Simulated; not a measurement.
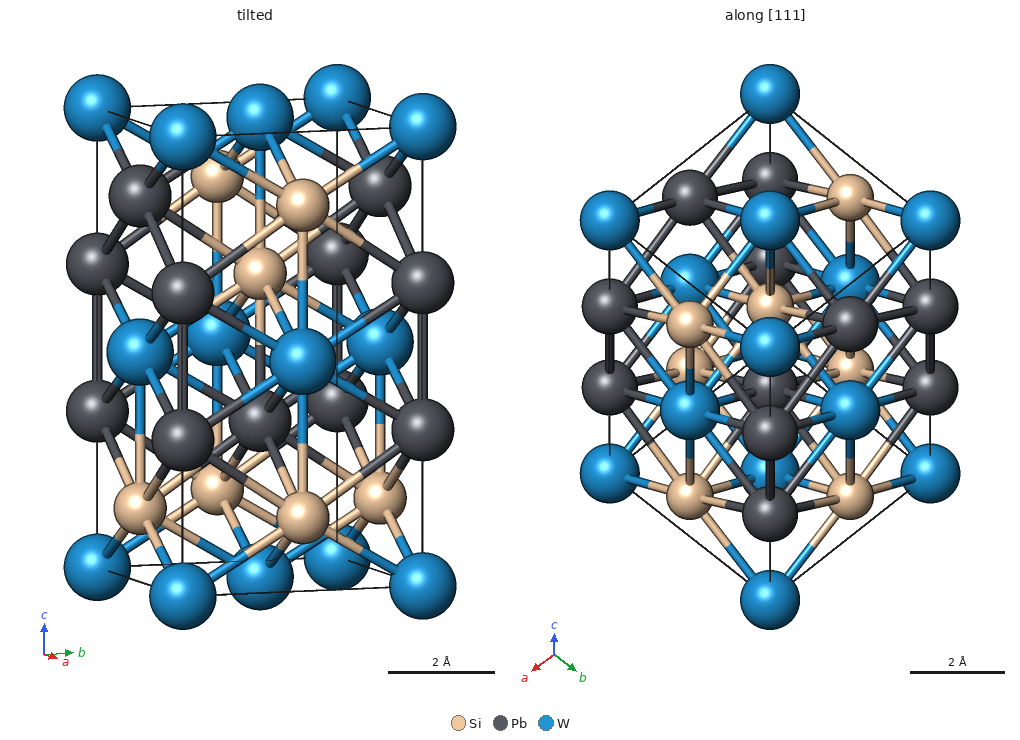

An orthographic ball-and-stick view of the structure, slightly off an axis and along [111]. The conventional unit cell is outlined; an atom on or near a face, edge or corner is repeated at each equivalent position. Cell: a = 4.840 Å, b = 4.840 Å, c = 8.793 Å, α = 90.00°, β = 90.00°, γ = 90.00°.

- The formula is SiPbW.
- It belongs to space group Pmm2 (No. 25) and has a primitive orthorhombic lattice.
- The cell comprises 4 formula units: 4 Si, 4 Pb, 4 W.
- Within bonding distance, the neighbour counts come to Si 7 to 10 (mean 8.5), Pb 9 and W 8 to 10 (mean 9.0). Not all metal-metal contacts are counted.

The structure comes from a structure as deposited in the Crystallography Open Database, with elements exchanged, so it need not be a known form of the compound. Earlier steps of the study may have refined or changed the cell and positions. It was set up as input for a calculation with the program.

Time and hardware: the PBEsol cell relaxation behind this (12 atoms in its input) was stopped at its time limit after 2.5 min of wall time on 2 threads of Arm Neoverse N1, with a peak memory of 1.1 GiB. The host was shared, so the time is rough. The program was a development build.
